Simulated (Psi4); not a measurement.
**B2PLYP/cc-pVDZ (density fitting for correlation) run of C2H6O (SMILES CCO)**

What is the vertical singlet–triplet gap of C2H6O at B2PLYP/cc-pVDZ (density fitting for correlation)? 

Program for the calculation: Psi4 1.11.

1 further run of the same task is left out (set aside as unsound or not needed).

**Experimental background.**

The OH-stretch overtones were measured at 298 K on vapour in nitrogen at 654 torr, by broadband cavity-enhanced absorption at 1 nm resolution. The fifth overtone (6←0) has two bands, centred at 512.49 and 516.80 nm, and the sixth (7←0) has two at 450.88 and 454.84 nm [3]. The pairs may reflect the trans and gauche conformers. Anharmonicity places these levels roughly 15 to 20 % below the same multiples of the harmonic OH frequency.

In the binding-energy spectrum from electron momentum spectroscopy, the first ionisation band of the gas lies at 10.7 eV and is assigned to the highest occupied orbitals of both conformers [4]. At a resolution of about 1.2 eV it is a value for the conformer mixture, and cannot test the small difference between the two forms.

The lower modes come from ices, so they include a matrix shift of either sign. For ethanol diluted in CO ice at 15 K, infrared transmission gives the CC stretch at 884.7 cm⁻¹, the CH₃ rock at 1084.8 cm⁻¹ and a CH₃ symmetric deformation peak at 1372.1 cm⁻¹ [1].

A band at 1030 cm⁻¹, seen by reflection–absorption infrared spectroscopy at 10 K, is assigned to ν₁₁ of CH₃CH₂¹⁸OH formed in an ice of C₂H₂, ¹⁸O₂ and H [2]. It should be compared only with a calculation for the ¹⁸O species.

Most doubtful is a second peak in CO ice, at 1396.2 cm⁻¹, also tabulated as CH₃ symmetric deformation [1]; CH₂ wagging falls in the same region and may contribute.

Sources

[1] "Infrared spectra of complex organic molecules in astronomically relevant ice matrices. I. Acetaldehyde, ethanol, and dimethyl ether" (2017, arXiv:1712.04796)
[2] "Formation of complex molecules in translucent clouds: Acetaldehyde, vinyl alcohol, ketene, and ethanol via nonenergetic processing of C2H2 ice" (2020, arXiv:2002.06971)
[3] "Absorption cross-sections for the 5th and 6th vibrational overtones in a series of short chained alcohols using incoherent broadband cavity enhanced-absorption spectroscopy (IBBCEAS)" (2024, arXiv:2411.12695)
[4] "Hyperconjugative Effect on the Electronic Wavefunctions of Ethanol" (2008, arXiv:0808.4072)

The runs below aren't set against these values.

## 1. The structure to begin with

C2H6O has 9 atoms, charge 0, and is taken as a singlet. As SMILES, `CCO`. The coordinates come from a PBE0-D4/def2-TZVP relaxation. This is one conformer, not always the lowest.

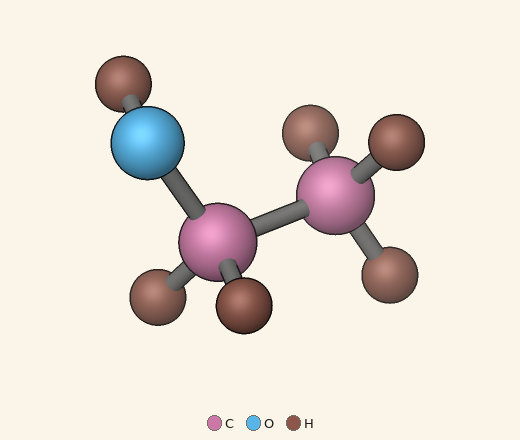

Viewed from a chosen angle; carbon pink, oxygen blue, hydrogen brown.

## 2. A single-point energy at B2PLYP/cc-pVDZ (density fitting for correlation)

Input file c2h6o.xyz:

```xyz
9
C2H6O
C     -0.536400     0.571600    -0.468400
C      0.307400    -0.600000    -0.015300
O      1.205500    -0.261400     1.021600
H     -1.182000     0.285400    -1.302900
H      0.097600     1.400900    -0.789000
H     -1.181600     0.928100     0.340800
H      0.932300    -0.956600    -0.837500
H     -0.337800    -1.437600     0.285600
H      0.695000     0.069600     1.765000
```

Input file run.py:

```python
import numpy as np
from ase.calculators.psi4 import Psi4
from ase.io import read

a = read('c2h6o.xyz')
calc = Psi4(atoms=a, method='b2plyp', basis='cc-pVDZ', memory='1600MB', num_threads=1, charge=0, multiplicity=1, label='calc')
calc.psi4.set_options({'puream': True, 'e_convergence': 1e-09, 'd_convergence': 1e-08, 'scf_type': 'pk', 'dft_radial_points': 99, 'dft_spherical_points': 590, 'num_frozen_docc': 3})
a.calc = calc

print(f'energy: {a.get_potential_energy():.6f} eV')
```

Started as:

```bash
$ python run.py
```

calc.dat:

```text
[...]
  Running in c1 symmetry.
[...]
  Nuclear repulsion =   81.967640095839926
[...]
  Multiplicity = 1
[...]
  Nalpha       = 13
  Nbeta        = 13
[...]
    Number of basis functions: 72
[...]
   @RKS iter   1:  -154.55428464758887   -4.12372e-01   8.02943e-03 ADIIS/DIIS
[...]
   @RKS iter  11:  -154.71974319825267   -1.39266e-12   3.01466e-09 DIIS
[...]
    Orbital Energies [Eh]
    ---------------------
    Doubly Occupied:
       1A    -19.721351     2A    -10.665222     3A    -10.616050
       4A     -1.155271     5A     -0.857258     6A     -0.714850
       7A     -0.573904     8A     -0.520405     9A     -0.502783
      10A     -0.445144    11A     -0.432057    12A     -0.385336
      13A     -0.336240
[...]
  @RKS Final Energy:  -154.71974319825267
   => Energetics <=
    Nuclear Repulsion Energy =             81.9676400958399256
    One-Electron Energy =                -372.0478521772264457
    Two-Electron Energy =                 145.7586994123761599
    DFT Exchange-Correlation Energy =     -10.3982305292422854
    Empirical Dispersion Energy =           0.0000000000000000
    VV10 Nonlocal Energy =                  0.0000000000000000
    Total Energy =                       -154.7197431982526723
[...]
 Multipole Moments:
 ------------------------------------------------------------------------------------
     Multipole            Electronic (a.u.)      Nuclear  (a.u.)        Total (a.u.)
 ------------------------------------------------------------------------------------
 L = 1.  Multiply by 2.5417464519 to convert [e a0] to [Debye]
 Dipole X            :          2.1820153           -2.8109399           -0.6289246
 Dipole Y            :         -0.6975908            0.7876083            0.0900175
 Dipole Z            :          1.7486909           -1.7214091            0.0272818
 Magnitude           :                                                    0.6359195
[...]
```

On the terminal:

```text
energy: -4214.405348 eV
```

It took 19 s on 1 thread of Intel Xeon Platinum 8223CL at 3.00GHz (Skylake/Cascade Lake), shared host; peak memory 0.83 GiB.

## 3. The triplet, same level

c2h6o.xyz is that of step 2.

Input file job.py:

```python
import psi4

psi4.set_memory(1600000000)
psi4.set_num_threads(1)
psi4.set_output_file('c2h6o.out', False)

with open('c2h6o.xyz') as f:
    atoms = ''.join(f.readlines()[2:])
molecule = psi4.geometry('0 3\n' + atoms + 'symmetry c1\nno_reorient\nno_com')

options = {'basis': 'cc-pVDZ', 'reference': 'uks', 'puream': True, 'e_convergence': 1e-09, 'd_convergence': 1e-08, 'scf_type': 'pk', 'dft_radial_points': 99, 'dft_spherical_points': 590, 'num_frozen_docc': 3, 'maxiter': 100}
psi4.set_options(options)

e_tot, wfn = psi4.energy("B2PLYP", return_wfn=True)
print('E =', round(e_tot, 9))
```

Started as:

```bash
$ python job.py
```

c2h6o.out:

```text
[...]
  Running in c1 symmetry.
[...]
  Nuclear repulsion =   81.967640095839926
[...]
  Multiplicity = 3
[...]
  Nalpha       = 14
  Nbeta        = 12
[...]
    Number of basis functions: 72
[...]
   @UKS iter   1:  -154.28214665334647   -1.40234e-01   6.62380e-03 DIIS/ADIIS
[...]
   @UKS iter  18:  -154.45522442933500   -2.04636e-12   5.28825e-09 DIIS
[...]
   @S^2 Observed:                2.005810170E+00
[...]
    Orbital Energies [Eh]
    ---------------------
    Alpha Occupied:
       1A    -19.904935     2A    -10.717704     3A    -10.648058
       4A     -1.326631     5A     -0.911545     6A     -0.781835
       7A     -0.678824     8A     -0.633703     9A     -0.605094
      10A     -0.523526    11A     -0.481051    12A     -0.461374
      13A     -0.437830    14A     -0.060272
    Alpha Virtual:
      15A      0.102887    16A      0.138046    17A      0.145351
      18A      0.165270    19A      0.191908    20A      0.213724
      21A      0.269718    22A      0.459677    23A      0.475240
      24A      0.506533    25A      0.538163    26A      0.580803
[...]
  @UKS Final Energy:  -154.45522442933500
   => Energetics <=
    Nuclear Repulsion Energy =             81.9676400958399256
    One-Electron Energy =                -370.0041177163876682
    Two-Electron Energy =                 143.9222966553742253
    DFT Exchange-Correlation Energy =     -10.3410434641614675
    Empirical Dispersion Energy =           0.0000000000000000
    VV10 Nonlocal Energy =                  0.0000000000000000
    Total Energy =                       -154.4552244293350043
[...]
 Multipole Moments:
 ------------------------------------------------------------------------------------
     Multipole            Electronic (a.u.)      Nuclear  (a.u.)        Total (a.u.)
 ------------------------------------------------------------------------------------
 L = 1.  Multiply by 2.5417464519 to convert [e a0] to [Debye]
 Dipole X            :        -13.9489038           13.7827175           -0.1661863
 Dipole Y            :          3.3005448           -3.7261620           -0.4256172
 Dipole Z            :        -10.3251374            8.9433179           -1.3818195
 Magnitude           :                                                    1.4554014
[...]
```

The script printed:

```text
E = -154.60385474
```

Run time: 40 s. Hardware: 1 thread of Intel Xeon Platinum 8223CL at 3.00GHz (Skylake/Cascade Lake), shared host; peak memory 0.82 GiB.

## 4. What came out

At B2PLYP/cc-pVDZ (density fitting for correlation), 3 core orbitals frozen:

```
                                                         quantity          value
                                            singlet: total energy  -154.87654 Eh
                       singlet: HOMO energy (SCF part's orbitals)       -9.15 eV
                       singlet: LUMO energy (SCF part's orbitals)        2.86 eV
                     singlet: HOMO–LUMO gap (SCF part's orbitals)       12.01 eV
                                            triplet: total energy  -154.60385 Eh
triplet: HOMO energy (SCF part's orbitals) (highest over α and β)       -1.64 eV
                                                    triplet: ⟨S²⟩          2.006
                 vertical energy of the triplet above the singlet       7.420 eV
```

What this shows: At this shape the triplet lies 7.42 eV (716 kJ/mol) above the singlet.
